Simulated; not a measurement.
# Phonons of AlRu

AlRu (space group Pm3̄m, No. 221), a = 3.004 Å. The phonons were computed with PBE from force constants that density-functional perturbation theory gave on 4 × 4 × 4 wavevectors (a plane-wave cutoff of 420 eV and 12 × 12 × 12 k-points), at the computed lattice constants. Acoustic and optical branches have colours of their own. Dots mark the points of the path between which the lines are smooth curves.

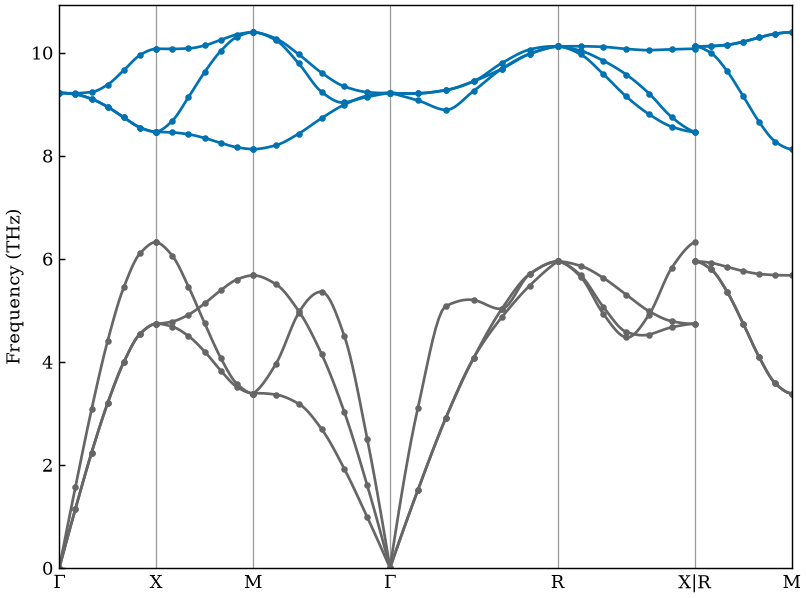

The top of the dispersion is 10.40 THz, reached at M. Between 6.33 and 8.13 THz there are no modes; this gap parts the acoustic from the optical branches on these lines. The slopes of the acoustic branches next to Γ give speeds of sound towards X of 4.1 km/s for the two transverse waves and 5.7 km/s for the longitudinal one. Along Γ–X, for example, the two lowest branches coincide: they are the transverse acoustic pair, which reaches 4.74 THz at X.

Measured cost: 35 s on 1 × NVIDIA GB200 (shared by up to 2 runs) with 16 threads of Arm Neoverse V2, shared host (DFPT phonons and electron-phonon coupling, PBE, AlRu, 2 atoms, k-mesh 12×12×12, cutoff 420 eV, q-mesh 4×4×4, dense mesh 20×20×20).
